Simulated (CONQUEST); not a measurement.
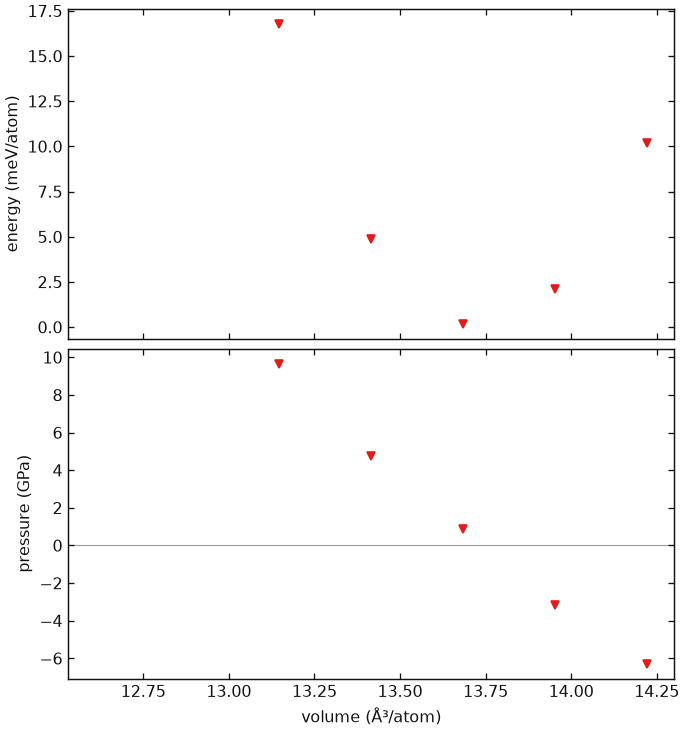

Plotted: energy and pressure against volume for Si₂Mo, space group I4/mmm (No. 139).

Cell as given: a = 3.200 Å, b = 3.200 Å, c = 7.861 Å, α = 90.00°, β = 90.00°, γ = 90.00°; 6 atoms.

How it was computed, with CONQUEST 1.3: DFT in numerical atomic orbitals with pseudopotentials, no spin polarisation; energies at scaled volumes of the given cell, shape and fractions fixed, counted from the fit's minimum, third-order Birch-Murnaghan fit. Level: PBE.

| setting | value |
| --- | --- |
| k mesh | 8×8×4 |
| occupations | Fermi–Dirac |
| smearing width | 0.05 eV |
| potentials | PseudoDojo NC PBE |
| program settings | basis DZP, grid points 32,32,80 |

The points at volume 12.61 Å³/atom and 12.88 Å³/atom are left out of the plot. What values does the calculation give there?

```
volume (Å³/atom)  energy (meV/atom)  pressure (GPa)
           12.61              66.37           20.10
           12.88              37.35           14.75
```

Note: shape and atomic fractions are frozen while scaling, which makes layered, chain and framework solids too stiff.

Cost: the PBE equation of state behind this took 14 min on one thread of AMD EPYC 9B14 (Zen 4). The host was shared with other jobs.
